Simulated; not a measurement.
# NaZrO2: from a guess to a relaxed structure

Aim: relax a trial structure of NaZrO2 and see where it ends.

Computed with an electronic-structure code (DFT PBE, scalar-relativistic, plane waves, PAW, unless a step's input says otherwise).

## 1. Starting point

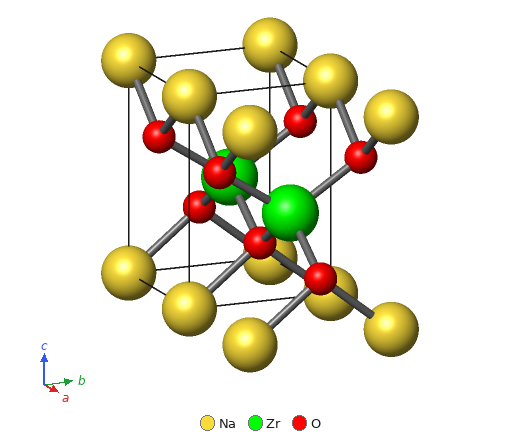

Start, viewed slightly off an axis; sodium yellow, zirconium green, oxygen red. 2×1×1 cells are drawn. Atoms on the faces are drawn again on the opposite ones.

Structure file:

```xyz
4
Lattice="3.6334 0.0000 0.0000 0.0000 3.6334 0.0000 0.0000 0.0000 5.1930" Properties=species:S:1:pos:R:3 pbc="T T T"
Na    0.0000    0.0000    0.0000
Zr    1.8167    1.8167    2.5965
O     1.8167    0.0000    3.7687
O     0.0000    1.8167    1.4243
```

Recipe of the guess: species swapped into a database cell of Ga2BiAs (P-4m2, No. 115), with O on the Ga sites, Na on the Bi sites and Zr on the As sites. Its size is a rough estimate.

## 2. A first look at the guess

input.yaml

```yaml
crystal:
  lattice:
    - [3.63343674, 0.0, 0.0]
    - [0.0, 3.63343674, 0.0]
    - [0.0, 0.0, 5.19299214]
  atoms:
    - { symbol: Na, position: [0.0, 0.0, 0.0] }
    - { symbol: Zr, position: [0.5, 0.5, 0.5] }
    - { symbol: O, position: [0.5, 0.0, 0.72573602] }
    - { symbol: O, position: [0.0, 0.5, 0.27426398] }
basis:
  ecutwfc: 420
kpoints:
  mp_grid: { grid: [6, 6, 4] }
hamiltonian:
  xc: pbe
scf:
  occupations: { method: gaussian, width: 0.1 }
  lower_state_search: "off"
output:
  forces: true
  stress: true
  eigenvalues: true
```

Run with:

```bash
dft run input.yaml --threads 1 --pin off --max-ram 2560MiB --backend cpu --events-out ev --progress --plain --runs-dir out
```

Output (excerpt; [...] marks lines left out):

```text
[...]
SCF converged after 7 iterations
Free energy (F): -6808.750813 eV
[...]
E sigma→0 (E₀):  -6808.742554 eV
Entropy (-TS):   -0.016519 eV (-4.130 meV/atom)
Fermi energy:    8.351503 eV
[...]
--- Forces (eV/Å), atoms counted from 1 ---
  atom   1  Na    -0.00000000     0.00000000     0.00000000
  atom   2  Zr    -0.00000000     0.00000000     0.00000000
  atom   3  O      0.00000000     0.00000000    -2.02483433
  atom   4  O     -0.00000000     0.00000000     2.02483433
[...]
--- Stress (GPa, compression-positive) ---
       -9.099261       0.000000       0.000000
        0.000000      -9.099261       0.000000
        0.000000       0.000000      -7.416762
  P = ⅓ Tr σ = -8.5384 GPa (-85.384 kbar)
--- Band table (eV; the first three rows and the last of 30) ---
  k-point 0: bands = ["-43.9789", "-42.5725", "-20.6813", "-20.5364", "-20.5364", "-15.9341", "-15.9054", "-15.9054", "-11.2963", "-10.8243", "2.0424", "2.4285", "2.4285", "2.6254", "3.9121", "3.9121", "7.1868", "9.2065", "9.3453", "9.4422", "11.8729"]
[...]
```

Run time: 4.3 s. Hardware: 1 thread of Arm Neoverse V2, shared host; peak memory 0.34 GiB.

From the probe: pressure -8.5 GPa, largest force 2.02 eV/Å, gap on this mesh none (metal). A guess like this is first relaxed loosely on the coarse mesh.

(Continued in part 2 of 3.)
